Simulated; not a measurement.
# Band structure of BP under strain

BP (space group F4̄3m, No. 216), with a = 4.538 Å. Calculated with the PBEsol functional (a plane-wave cutoff of 420 eV and 10 × 10 × 10 k-points). Changes of the cell edges count from the unstrained cell. Each panel has its zero at its own valence-band top.

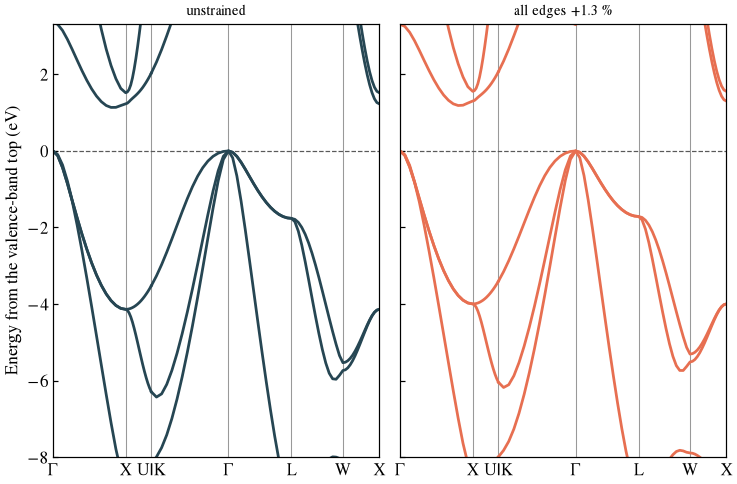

| cell | gap on the path (eV) | smallest vertical gap (eV) | valence top | conduction bottom |
| --- | --- | --- | --- | --- |
| unstrained | 1.14 | 3.36 | Γ | between X and Γ (about 20 % of the way from X) |
| all edges +1.3 % | 1.19 | 3.31 | Γ | between X and Γ (about 20 % of the way from X) |

The gap on this path is largest at all edges +1.3 %, 1.19 eV, and smallest in the unstrained cell, 1.14 eV. PBEsol as a rule gives too small a gap, so the measured one is probably larger.

Wall times of the underlying runs (SCF, bands and DOS, PBEsol, BP, 2 atoms, k-mesh 10×10×10, cutoff 420 eV, dense mesh 18×18×18): 2 runs, 4 to 4.2 s each, on 2 threads of Arm Neoverse V1, shared host.
